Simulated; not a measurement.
# KCo₂Se₂: which moments are parallel?

KCo₂Se₂, tetragonal, space group I4/mmm (No. 139). Collinear spins, PBE+U. Red arrows stand for moments up, blue ones for moments down; the arrows' direction in space is only a way to draw them. Other atoms are drawn small. Thin lines mark a cell that repeats in the calculation.

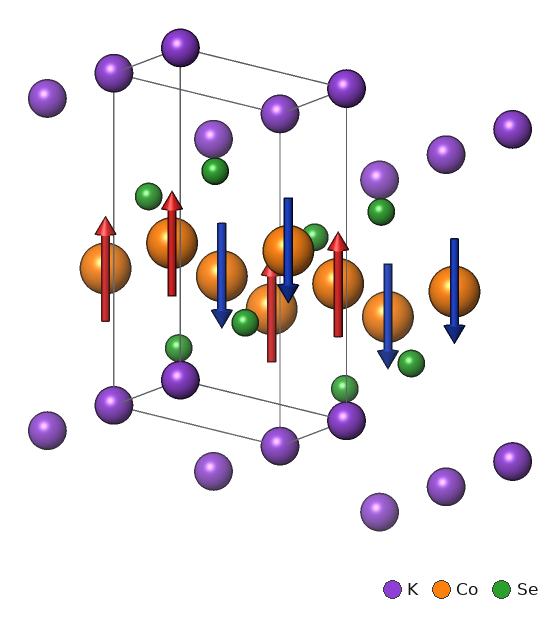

The Co atoms carry 1.85 μB each, as the program attributes them to the atoms. Counted once each, as many moments point up as down, so the order is antiferromagnetic; the picture shows some atoms more than once. Seen from any one Co atom, all four Co at 2.76 Å are antiparallel; all four Co at 3.90 Å are parallel; all four Co at 5.51 Å are parallel. One run doesn't tell whether another order has a lower energy.

The run (SCF, PBE+U, spin-polarised, KCo2Se2, 5 atoms, k-mesh 8×8×8, cutoff 420 eV) took 5.9 min on 4 threads of Arm Neoverse V2, shared host.
